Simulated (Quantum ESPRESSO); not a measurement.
# Energy of ThSi₂ along an even scaling of the cell

System: ThSi₂ (3 atoms in the cell).
Method: Kohn-Sham DFT of a periodic cell, PBE, spin-orbit coupling, unnamed-code NC FR PBE actinides with PseudoDojo, no spin polarisation (Quantum ESPRESSO 7.5).

The 6 runs differ only in the geometry, by an even scaling of the cell at fixed fractional positions. The structure derives from an entry of the Crystallography Open Database.

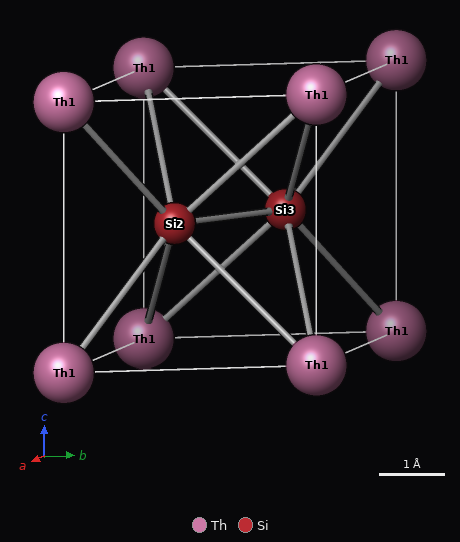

Figure 1. The structure of run 4 (ball-and-stick view of the cell of the calculation, seen slightly off an axis; atoms are numbered from 1 in the order of the input).

## Input of run 4
```
&CONTROL
  calculation = 'scf'
  prefix = 'pwscf'
  outdir = './tmp'
  pseudo_dir = './pseudo'
  tprnfor = .true.
  tstress = .true.
  disk_io = 'nowf'
/
&SYSTEM
  ibrav = 0
  nat = 3
  ntyp = 2
  ecutwfc = 71
  nbnd = 44
  occupations = 'smearing'
  smearing = 'fd'
  degauss = 0.00367493
  noncolin = .true.
  lspinorb = .true.
/
&ELECTRONS
  conv_thr = 6d-10
  electron_maxstep = 120
  mixing_beta = 0.5
/
ATOMIC_SPECIES
Th   232.0377 Th.upf
Si    28.0850 Si.upf
CELL_PARAMETERS angstrom
   4.0113914976    0.0000000000    0.0000000000
  -2.0056957488    3.4739669415    0.0000000000
   0.0000000000    0.0000000000    4.2479478343
ATOMIC_POSITIONS crystal
Th     0.0000000000    0.0000000000    0.0000000000
Si     0.6666666667    0.3333333333    0.5000000000
Si     0.3333333333    0.6666666667    0.5000000000
K_POINTS automatic
6 6 4 0 0 0
```

Command:
```bash
OMP_NUM_THREADS=1 mpirun -n 2 pw.x -nk 2 -in pw.in > pw.out
```

Lattice vectors (Å) and fractional positions of run 4:
```
   4.011391    0.000000    0.000000
  -2.005696    3.473967    0.000000
   0.000000    0.000000    4.247948
Th  0.000000  0.000000  0.000000
Si  0.666667  0.333333  0.500000
Si  0.333333  0.666667  0.500000
```

Run 3 differs from it as follows:
```diff
-   4.0113914976    0.0000000000    0.0000000000
-  -2.0056957488    3.4739669415    0.0000000000
-   0.0000000000    0.0000000000    4.2479478343
+   3.9850000000    0.0000000000    0.0000000000
+  -1.9925000000    3.4511112341    0.0000000000
+   0.0000000000    0.0000000000    4.2200000000
```

## Results, with one run withheld

| run | volume per atom (Å³) | free energy per atom, from the lowest run given (meV) | pressure (GPa) |
| --- | --- | --- | --- |
| 1 | 18.572 | 64.77 | 12.61 |
| 2 | 18.959 | 38.34 | 9.31 |
| 3 | 19.345 | ? | ? |
| 4 | 19.732 | 7.29 | 3.81 |
| 5 | 20.119 | 0.91 | 1.48 |
| 6 | 20.506 | 0.00 | −0.70 |

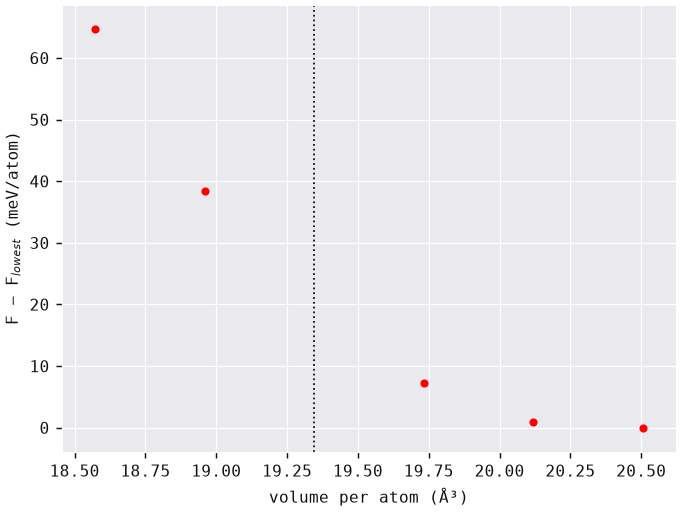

Figure 2. Free energy per atom of the runs given; the dotted line marks run 3.

Estimate the energy of run 3 from the others.

A cubic polynomial in V^(−2/3) (the Birch–Murnaghan form), fitted to the 5 runs given, misses them by at most 0.05 meV per atom. With x = V^(−2/3) − 0.13777 Å⁻², it reads F = 12.051 + 6569.3 x + 8.894e+05 x² + 3.2003e+06 x³ (meV per atom). At run 3 it gives 19.49 meV per atom, and the run itself gives 19.48. The slope of the fit gives a pressure −dF/dV of 6.40 GPa there, and the run prints 6.35 GPa. The fit has its minimum at 20.386 Å³ per atom, where V d²F/dV² gives 107 GPa. Cell shape and fractional positions are held, so this is the stiffness under even scaling; the relaxed bulk modulus wasn't computed.

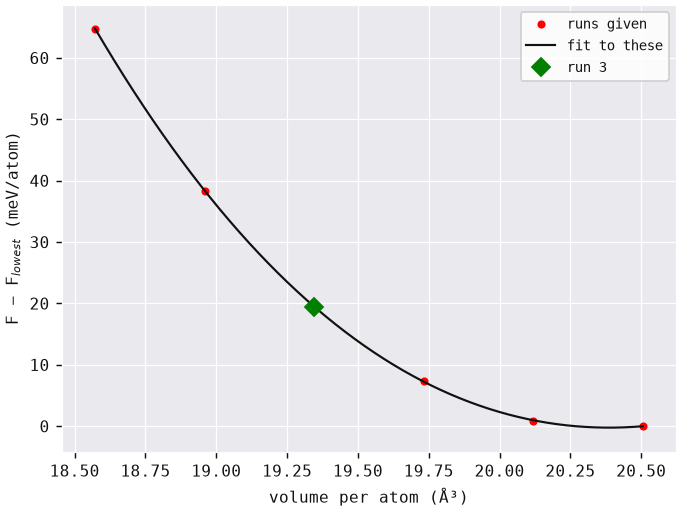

Figure 3. The fit and the withheld run.

## Some lines of the output (run 3)
```
[...]
     total energy              =    -364.58979781 Ry
     total energy              =    -364.60964532 Ry
     total energy              =    -364.61394937 Ry
     total energy              =    -364.61410712 Ry
     total energy              =    -364.61414755 Ry
     total energy              =    -364.61415163 Ry
     total energy              =    -364.61415340 Ry
     total energy              =    -364.61415378 Ry
     total energy              =    -364.61415383 Ry
     the Fermi energy is    15.8297 ev
!    total energy              =    -364.61415384 Ry
     The total energy is F=E-TS. E is the sum of the following terms:
     Computing stress (Cartesian axis) and pressure
          total   stress  (Ry/bohr**3)                   (kbar)     P=       63.52
```

Notes: Points of doubt noted for this run: coarse mesh.

Cost: 6 timed runs behind this (PBE single point with spin-orbit coupling; inputs of 3 atoms) needed 96 s to 2.1 min of wall time each (median 2 min), on 2 MPI ranks of Arm Neoverse V1. The hosts were shared, so the times are rough.
